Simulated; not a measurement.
## PbF2: muon and muonium states

Aim: the sites at which an implanted muon comes to rest in PbF2, and what a muon-spin experiment would see there. The muon is a hydrogen atom in the runs.

Program: an electronic-structure code. Level of theory: DFT, PBE, plane-wave PAW, PAW set soft_2, spin-polarised where the cell is neutral, scalar-relativistic. Results are calculated unless marked as measured.

The database entry behind the starting cell differs from later determinations by our own check (about 0.2 % short), so it need not match the best structure at ambient conditions.

## 1. Set-up

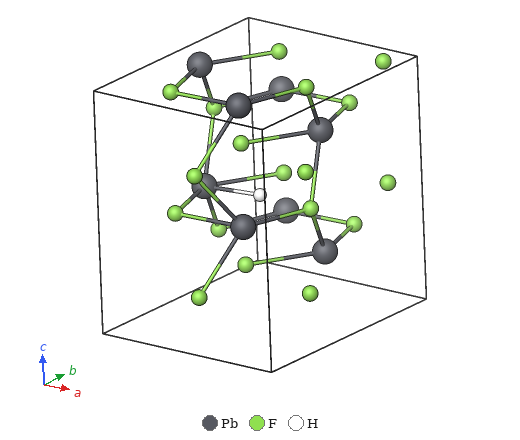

Start, viewed from a free direction; lead dark grey, fluorine green, hydrogen white. Bonds to atoms that aren't drawn are left out. Some periodic images of atoms are drawn too.

The cell holds 25 atoms: 8 Pb, 16 F and 1 H. Its edges and angles: a = 6.427 Å, b = 7.636 Å, c = 7.782 Å, α = 90.0°, β = 90.0°, γ = 90.0°. It derives from PbF2. Nearest the centre at fractional (0.060, 0.412, 0.134): H25 at 0.00 Å, F19 at 1.91 Å, F9 at 2.02 Å, Pb3 at 2.04 Å, F10 at 2.15 Å, F11 at 2.21 Å, Pb5 at 2.64 Å, Pb1 at 2.69 Å. The cell carries charge +1.

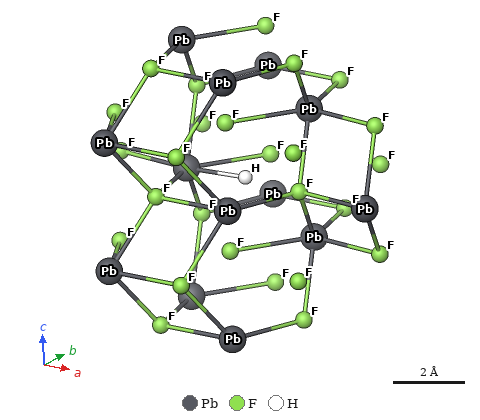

The atoms within 5 Å of the centre. Bonds to atoms that aren't drawn are left out.

## 2. Start at (0.060, 0.412, 0.134), cell charge +1

The muon is put into a void, 1.91 Å from the nearest atom. The cell has one electron fewer, as for a bare positive muon.

Contents of input.yaml:

```yaml
crystal:
  lattice:
    - [6.42689, 0.0, 0.0]
    - [0.0, 0.0, -7.63574]
    - [0.0, 7.78196, 0.0]
  atoms:
    - { symbol: Pb, position: [0.256, 0.603, 0.375] }
    - { symbol: Pb, position: [0.256, 0.603, 0.875] }
    - { symbol: Pb, position: [0.744, 0.397, 0.125] }
    - { symbol: Pb, position: [0.744, 0.397, 0.625] }
    - { symbol: Pb, position: [0.244, 0.103, 0.125] }
    - { symbol: Pb, position: [0.244, 0.103, 0.625] }
    - { symbol: Pb, position: [0.756, 0.897, 0.375] }
    - { symbol: Pb, position: [0.756, 0.897, 0.875] }
    - { symbol: F, position: [0.051, 0.314, 0.375] }
    - { symbol: F, position: [0.051, 0.314, 0.875] }
    - { symbol: F, position: [0.949, 0.686, 0.125] }
    - { symbol: F, position: [0.949, 0.686, 0.625] }
    - { symbol: F, position: [0.449, 0.814, 0.125] }
    - { symbol: F, position: [0.449, 0.814, 0.625] }
    - { symbol: F, position: [0.551, 0.186, 0.375] }
    - { symbol: F, position: [0.551, 0.186, 0.875] }
    - { symbol: F, position: [0.642, 0.585, 0.375] }
    - { symbol: F, position: [0.642, 0.585, 0.875] }
    - { symbol: F, position: [0.358, 0.415, 0.125] }
    - { symbol: F, position: [0.358, 0.415, 0.625] }
    - { symbol: F, position: [0.858, 0.085, 0.125] }
    - { symbol: F, position: [0.858, 0.085, 0.625] }
    - { symbol: F, position: [0.142, 0.915, 0.375] }
    - { symbol: F, position: [0.142, 0.915, 0.875] }
    - { symbol: H, position: [0.06041, 0.41171, 0.13429] }
total_charge: 1
kpoints:
  mp_grid: { grid: [2, 2, 2] }
scf:
  lower_state_search: "off"
  occupations: { method: fermi_dirac, width: 0.02 }
hamiltonian:
  xc: pbe
output:
  efg: { contact_densities: true }
  forces: true
# [... lines on directions and stored grids left out ...]
relax:
  f_tol: 0.03
  max_steps: 35
```

On the command line:

```bash
$ dft run input.yaml --threads 2 --pin off --max-ram 5120MiB --backend cpu --events-out ev --progress --plain --runs-dir out
```

Numbers of over 12 decimals in the logs are rounded to 6 here.

The program printed:

```text
Pb: output.efg is read without spin–orbit coupling, which moves field gradients at and beside such atoms by some per cent and up to a factor of two; PAW files take it under magnetization.noncollinear and magnetization.spin_orbit
Engine: dft, aarch64-unknown-linux-gnu
Pseudopotentials: kind: paw
Pseudopotential: Pb, paw, valence charge 14, recommended cutoff 420 eV (normal), Pb.paw
Pseudopotential: F, paw, valence charge 7, recommended cutoff 420 eV (normal), F.paw
Pseudopotential: H, paw, valence charge 1, recommended cutoff 420 eV (normal), H.paw
Functional definition: PBE
  parameter kappa = 0.804
  parameter beta = 0.066725
  exchange = pbe_x(kappa = kappa, mu = beta*pi^2/3)
  correlation = pbe_c(beta = beta)
Crystal: 25 atoms, lattice volume = 381.892 Å³
Basis set: ecut = 420 eV, 7435 PW (Γ), exchange–correlation on 90×108×108 points (8 copies of the dense FFT grid, shifted against one another)
Bands: 137, of which v1, the nominal top of the filled ones, is band 112 counted from 1 (111 counted from 0)
Symmetry: 1 space group operations
Space group: P1 (ITA 1), of the structure as read, at distance tolerance 7.3e-5 Å
k-points: 8
Non-local potential: Pb, projectors of the file, l = 0: 2, l = 1: 2, l = 2: 2, l = 3: 2
Non-local potential: F, projectors of the file, l = 0: 2, l = 1: 2, l = 2: 1
Non-local potential: H, projectors of the file, l = 0: 2, l = 1: 1
PAW form: soft (Blöchl's): semilocal exchange-correlation on the pseudo side does not see the compensation charge
PAW one-centre angular grid: Pb, 590 points (default); XC on 64 Gauss nodes
PAW one-centre angular grid: F, 110 points (default); XC on 64 Gauss nodes
PAW one-centre angular grid: H, 110 points (default); XC on 64 Gauss nodes
Initial density: superposition of atomic densities (neutral atoms scaled as one to the charged cell's electrons: chi_scale 0, normalization atom), corrected by the library's trained network
Initial wavefunctions: pseudopotential atomic-orbital guess
Functional: x = pbe(κ = 0.804, μ = 0.219515), c = pbe(β = 0.066725)
SCF iter   1: F=—  HF=-108217.501738 eV  |F-HF|=—  |Δ(HF+E_count)|=         —  Δρ=2.42e-2  dr2=3.62e0  ethr=1.77e-3  ⟨swp⟩=6.6  Hψ=4374  notcnv=0  defer=1
preconditioner: auto → Resta (q_TF=auto, 2.496 Å⁻¹)  ε∞=4.1  [insulator: Δε(μ)=1.873 eV  Ē_g=16.140 eV  σ=0.020 eV  W_gap=1.00  n_scr=88 (ndim 8)  ℏωp=28.4 eV  f_vac=0.024  D(μ)=0.00/eV (n_scr^D=0)  ε∞_Penn≈4.1]
SCF iter   2: F=—  HF=-108216.563963 eV  |F-HF|=—  |Δ(HF+E_count)|=   9.38e-1  Δρ=9.88e-3  dr2=5.71e-1  ethr=1.61e-3  ⟨swp⟩=3.0  Hψ=1330  notcnv=0  defer=142
SCF iter   3: F=—  HF=-108216.403826 eV  |F-HF|=—  |Δ(HF+E_count)|=   1.60e-1  Δρ=4.80e-3  dr2=7.95e-2  ethr=2.55e-4  ⟨swp⟩=3.1  Hψ=1677  notcnv=0  defer=142
[...]
Fermi energy:    8.309004 eV
[...]
--- Forces (eV/Å), atoms counted from 1 ---
  atom   1  Pb     0.00326914    -0.01324248     0.00580325
  atom   2  Pb    -0.00437781     0.01823227     0.00050998
  atom   3  Pb     0.00266869     0.01029172     0.01205619
  atom   4  Pb     0.00182471    -0.00333625     0.01086192
  atom   5  Pb    -0.00460352     0.00324284    -0.00330607
  atom   6  Pb     0.00046625    -0.00468412    -0.00991471
  atom   7  Pb     0.00307873    -0.01789593    -0.01598607
  atom   8  Pb     0.00434390     0.01582647    -0.00915022
[...]
atom  22  F      0.00188831     0.00292709    -0.00568939
  atom  23  F      0.00425627     0.00784108     0.01032711
  atom  24  F     -0.00324298    -0.00738623    -0.00030295
  atom  25  H     -0.00191036     0.00401497     0.01116421
  max |Σ_I F_I| component: 5.62e-5 eV/Å
--- PAW observables at the nuclei: V_zz in 10²¹ V/m², potentials from the cell's mean, atoms counted from 1 ---
[...]
atom  24  F  V_zz =    +1.670492   η = 0.9846   by run symmetry: allowed
            electrostatic potential = -741.606146 V   contact ρ = 3128.844516 e/Å³
  atom  25  H  V_zz =    +1.004066   η = 0.2710   by run symmetry: allowed
            electrostatic potential = -40.547399 V   contact ρ = 2.214383 e/Å³
--- Band table (eV; the first three rows and the last of 8) ---
  k-point 0: bands = [... 108 lower, 5.8644, 5.9332, 6.0336, 6.1020, 10.4601, 10.9515, 11.0476, 11.1567, ... 21 higher]
  k-point 1: bands = [... 108 lower, 5.7015, 5.7616, 6.0640, 6.1658, 10.9160, 11.1191, 11.4992, 11.6846, ... 21 higher]
  k-point 2: bands = [... 108 lower, 5.9655, 5.9752, 5.9945, 6.0815, 10.5642, 10.6766, 10.9852, 11.1303, ... 21 higher]
  k-point 7: bands = [... 108 lower, 5.6905, 5.7074, 5.7865, 5.8286, 10.9666, 10.9994, 11.1952, 11.2148, ... 21 higher]
--- Relaxed structure (11 steps of the walk, 11 accepted, 0 SCFs on fresh bases) ---
  F+E_penalty+E_count = -108220.60849024 eV   max|allowed force component| = 1.823e-2 eV/Å
  atoms:
    - { symbol: Pb, position: [0.269711, 0.656329, 0.408657] }
    - { symbol: Pb, position: [0.224812, 0.603336, 0.887231] }
    - { symbol: Pb, position: [0.740198, 0.397651, 0.121903] }
    - { symbol: Pb, position: [0.742574, 0.396724, 0.634091] }
    - { symbol: Pb, position: [0.259906, 0.082041, 0.097320] }
    - { symbol: Pb, position: [0.256929, 0.119879, 0.613186] }
    - { symbol: Pb, position: [0.751120, 0.900998, 0.356683] }
    - { symbol: Pb, position: [0.748321, 0.892931, 0.856014] }
    - { symbol: F, position: [0.055553, 0.335621, 0.341575] }
    - { symbol: F, position: [0.00970096, 0.342524, 0.880844] }
    - { symbol: F, position: [0.955570, 0.660821, 0.116511] }
    - { symbol: F, position: [0.973944, 0.658693, 0.634906] }
    - { symbol: F, position: [0.460434, 0.823985, 0.125245] }
    - { symbol: F, position: [0.461744, 0.841468, 0.605536] }
    - { symbol: F, position: [0.522038, 0.154328, 0.365387] }
    - { symbol: F, position: [0.525858, 0.161223, 0.859589] }
[...]
- { symbol: F, position: [0.856806, 0.066347, 0.105910] }
    - { symbol: F, position: [0.858362, 0.071876, 0.613823] }
    - { symbol: F, position: [0.135190, 0.951216, 0.364388] }
    - { symbol: F, position: [0.137454, 0.923515, 0.854452] }
    - { symbol: H, position: [0.176812, 0.375003, 0.254063] }
[key lines of the parts left out:]
SCF converged after 7 iterations
Free energy (F): -108220.608490 eV
```

Run time: 3.3 min. Hardware: 2 threads of Arm Neoverse V1, shared host; peak memory 1.1 GiB.

The steps of the relaxation:

```tsv
step	energy less that of the first step (eV)	largest force component (eV/Å)
1	0.0000	1.1178
2	-0.9651	1.0051
3	-1.8766	1.7722
4	-2.8947	2.1748
5	-3.3951	2.0985
6	-3.8220	0.9131
7	-4.0668	0.4655
8	-4.1960	0.1158
9	-4.2105	0.2392
10	-4.2224	0.0399
11	-4.2241	0.0182
```

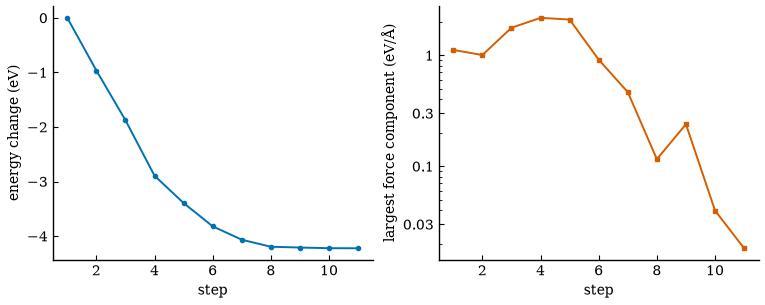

Energy and largest force along the relaxation.

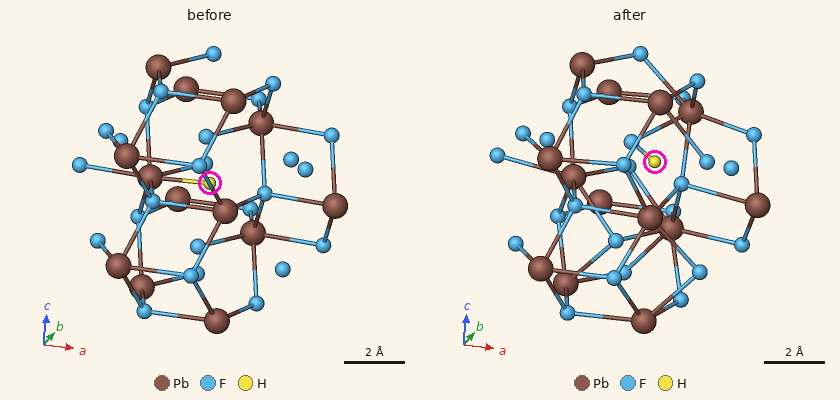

Before and after: the atoms that start within 5 Å of the centre. H25, which moves most, is ringed if it is among them. Bonds to atoms that aren't drawn are left out.

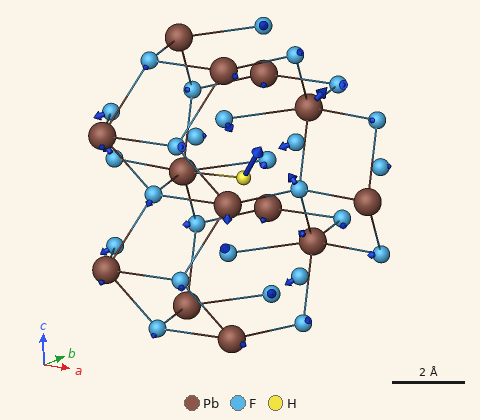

Displacements in the relaxation near the centre, scaled; the longest in the cell stands for 1.23 Å. Bonds to atoms that aren't drawn are left out.

The atoms that moved most (Å):

```tsv
atom	dx	dy	dz	length
H25	0.748	0.932	0.280	1.228
Pb1	0.088	0.262	-0.407	0.492
F19	-0.270	0.245	-0.059	0.369
F10	-0.265	0.045	-0.218	0.346
F15	-0.186	-0.075	0.242	0.314
F9	0.029	-0.260	-0.165	0.309
F23	-0.044	-0.083	-0.277	0.292
Pb5	0.102	-0.215	0.160	0.287
```

The relaxed structure:

```xyz
25
Lattice="6.4269 0.0000 0.0000 0.0000 0.0000 -7.6357 0.0000 7.7820 0.0000" Properties=species:S:1:pos:R:3 pbc="T T T"
Pb    1.7334    3.1802   -5.0116
Pb    1.4448    6.9044   -4.6069
Pb    4.7572    0.9486   -3.0364
Pb    4.7724    4.9345   -3.0293
Pb    1.6704    0.7573   -0.6264
Pb    1.6513    4.7718   -0.9154
Pb    4.8274    2.7757   -6.8798
Pb    4.8094    6.6615   -6.8182
F     0.3570    2.6581   -2.5627
F     0.0623    6.8547   -2.6154
F     6.1413    0.9067   -5.0459
F     6.2594    4.9408   -5.0296
F     2.9592    0.9747   -6.2917
F     2.9676    4.7123   -6.4252
F     3.3551    2.8434   -1.1784
F     3.3796    6.6893   -1.2311
F     4.1249    2.9421   -4.3594
F     4.0169    6.8213   -4.2868
F     2.0310    1.2178   -3.2278
F     2.2785    4.8705   -3.3609
F     5.5066    0.8242   -0.5066
F     5.5166    4.7767   -0.5488
F     0.8688    2.8356   -7.2632
F     0.8834    6.6493   -7.0517
H     1.1363    1.9771   -2.8634
```

Nearest to the muon at the end: F 1.08 Å, F 1.23 Å, Pb 2.53 Å, Pb 2.60 Å, F 2.82 Å, F 2.92 Å. The second moment of the nuclear dipoles gives a zero-field width Δ of 1.550 μs⁻¹; so close to fluorine the signal oscillates rather than decays.

With ¹⁹F at 1.08 Å and ¹⁹F at 1.23 Å as the nearest spin-1/2 nuclei, the zero-field signal is simulated from their dipoles alone.

Zero field, powder, muon with the nuclei of the cluster table alone, static positions. Muon polarisation, P(t) against time:

```tsv
time (μs)	muon polarisation, P(t)
0	1
1	0.118
2	0.594
3	0.329
4	0.159
5	0.640
6	-7.3e-4
7	0.761
8	0.115
9	0.542
10	0.438
11	0.181
12	0.928
13	0.0846
14	0.715
15	0.172
```

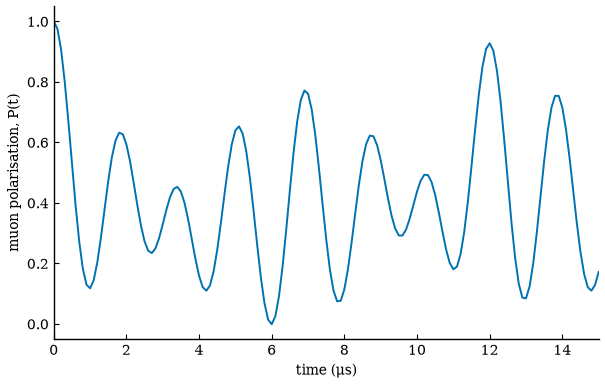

Muon polarisation, P(t), plotted against time.

The relaxation ends 169 meV an atom lower, with a largest force component of 0.018 eV/Å.

## 3. Start at (0.060, 0.412, 0.134), neutral cell

The muon is put into a void, 1.91 Å from the nearest atom. The cell keeps the electron, as for muonium.

Changes to input.yaml since step 2:

```diff
@@ -30,4 +30,5 @@
     - { symbol: F, position: [0.142, 0.915, 0.875] }
-    - { symbol: H, position: [0.06041, 0.41171, 0.13429] }
-total_charge: 1
+    - { symbol: H, position: [0.06041, 0.41171, 0.13429], spin: 0.8 }
+magnetization:
+  spin_polarized: true
 kpoints:
```

The program printed:

```text
[...]
Crystal: 25 atoms, lattice volume = 381.892 Å³
Basis set: ecut = 420 eV, 7435 PW (Γ), exchange–correlation on 90×108×108 points (8 copies of the dense FFT grid, shifted against one another)
Bands: 138, of which v1, the nominal top of the filled ones, is band 113 counted from 1 (112 counted from 0)
Symmetry: 1 space group operations
[...]
k-points: 8
[...]
Starting moments: Σ|m| = 0.8 μB on 1 of 25 sites
[...]
SCF iter   1: F=—  HF=-108215.754414 eV  |F-HF|=—  |Δ(HF+E_count)|=         —  Δρ=4.22e-2 (↑3.97e-2 ↓4.22e-2)  dr2=2.23e1  dr2_m=6.29e-2  M=1.000 μB ∫|m|=1.022 μB  β_m=0.30  ethr=3.10e-3  ⟨swp⟩=6.0  Hψ=8348  notcnv=0  defer=29
[...]
spin=Collinear: Resta preconditioning applied to the charge; magnetization (m = ρ↑ − ρ↓) channel mixes plain (no charge-response kernel on spin).
[...]
- { symbol: Pb, position: [0.741786, 0.399815, 0.632825] }
    - { symbol: Pb, position: [0.256238, 0.119066, 0.109776] }
    - { symbol: Pb, position: [0.260464, 0.115241, 0.617490] }
    - { symbol: Pb, position: [0.749694, 0.894423, 0.356800] }
    - { symbol: Pb, position: [0.750486, 0.895792, 0.849370] }
    - { symbol: F, position: [0.047167, 0.350149, 0.415739] }
    - { symbol: F, position: [0.027643, 0.343013, 0.868230] }
    - { symbol: F, position: [0.973864, 0.656799, 0.122898] }
    - { symbol: F, position: [0.961116, 0.671391, 0.634572] }
    - { symbol: F, position: [0.458897, 0.821732, 0.140010] }
    - { symbol: F, position: [0.464159, 0.839356, 0.602259] }
    - { symbol: F, position: [0.526179, 0.159104, 0.362806] }
    - { symbol: F, position: [0.541379, 0.174905, 0.849043] }
[...]
- { symbol: F, position: [0.842909, 0.054607, 0.103748] }
    - { symbol: F, position: [0.861059, 0.072214, 0.610912] }
    - { symbol: F, position: [0.137849, 0.948760, 0.362576] }
    - { symbol: F, position: [0.134411, 0.936774, 0.861481] }
    - { symbol: H, position: [0.053647, 0.288983, 0.283891] }
[key lines of the parts left out:]
SCF converged after 4 iterations
Magnetization: 1.0000 μB (113.0000 up, 112.0000 down)
Free energy (F): -108210.157333 eV
Fermi energy:    9.428785 eV
```

The job ended after 14 min (2 threads; peak memory 1.3 GiB).

Step by step:

```tsv
step	energy less that of the first step (eV)	largest force component (eV/Å)
1	0.0000	0.4639
2	-0.4680	0.4168
3	-0.6018	0.2720
4	-0.6890	0.1276
5	-0.7148	0.1204
6	-0.7214	0.0810
7	-0.7264	0.0470
8	-0.7302	0.0497
9	-0.7344	0.0398
10	-0.7474	0.0489
11	-0.7615	0.0742
12	-0.7771	0.0681
13	-0.7764	0.1552
14	-0.7838	0.0342
15	-0.7863	0.0236
16	-0.7888	0.0948
17	-0.7932	0.0803
18	-0.7936	0.0779
19	-0.7969	0.0501
20	-0.7979	0.0546
21	-0.7995	0.0266
22	-0.7995	0.0268
```

Relaxation step 13 was tried and not accepted.

The atoms that moved most (Å):

```tsv
atom	dx	dy	dz	length
H25	-0.043	1.164	0.937	1.495
F9	-0.025	0.317	-0.276	0.421
Pb1	0.100	-0.056	-0.284	0.306
F21	-0.097	-0.165	0.232	0.301
F14	0.097	-0.177	-0.194	0.280
F15	-0.160	-0.095	0.205	0.277
F23	-0.027	-0.097	-0.258	0.277
F11	0.160	-0.016	0.223	0.275
```

The relaxed structure:

```xyz
25
Lattice="6.4269 0.0000 0.0000 0.0000 0.0000 -7.6357 0.0000 7.7820 0.0000" Properties=species:S:1:pos:R:3 pbc="T T T"
Pb    1.7452    2.8627   -4.8883
Pb    1.5305    6.8022   -4.6766
Pb    4.8393    0.8841   -2.9958
Pb    4.7674    4.9246   -3.0529
Pb    1.6468    0.8543   -0.9092
Pb    1.6740    4.8053   -0.8799
Pb    4.8182    2.7766   -6.8296
Pb    4.8233    6.6098   -6.8400
F     0.3031    3.2353   -2.6736
F     0.1777    6.7565   -2.6192
F     6.2589    0.9564   -5.0151
F     6.1770    4.9382   -5.1266
F     2.9493    1.0896   -6.2745
F     2.9831    4.6868   -6.4091
F     3.3817    2.8233   -1.2149
F     3.4794    6.6072   -1.3355
F     4.1730    2.8749   -4.3065
F     4.1021    6.8239   -4.3813
F     2.3108    0.9685   -3.3624
F     2.3244    4.8521   -3.4090
F     5.4173    0.8074   -0.4170
F     5.5339    4.7541   -0.5514
F     0.8859    2.8216   -7.2445
F     0.8638    6.7040   -7.1530
H     0.3448    2.2092   -2.2066
```

Nearest to the muon at the end: F 1.13 Å, Pb 2.28 Å, Pb 2.47 Å, F 2.60 Å, F 2.65 Å, F 2.72 Å. The cell keeps 1.00 μB; muon coupling A_iso 1065 MHz.

(Part 1 of 2 ends here.)

[Logs are printed without paths, hosts, clocks, repeated set-up lines and the standing remarks that a program may print on its own settings, such as how far it seeks lower states.]

[Hosts, paths, dates, database ids (printed as entryN), source tags and the programs' standing remarks are cut or masked in the printed files.]
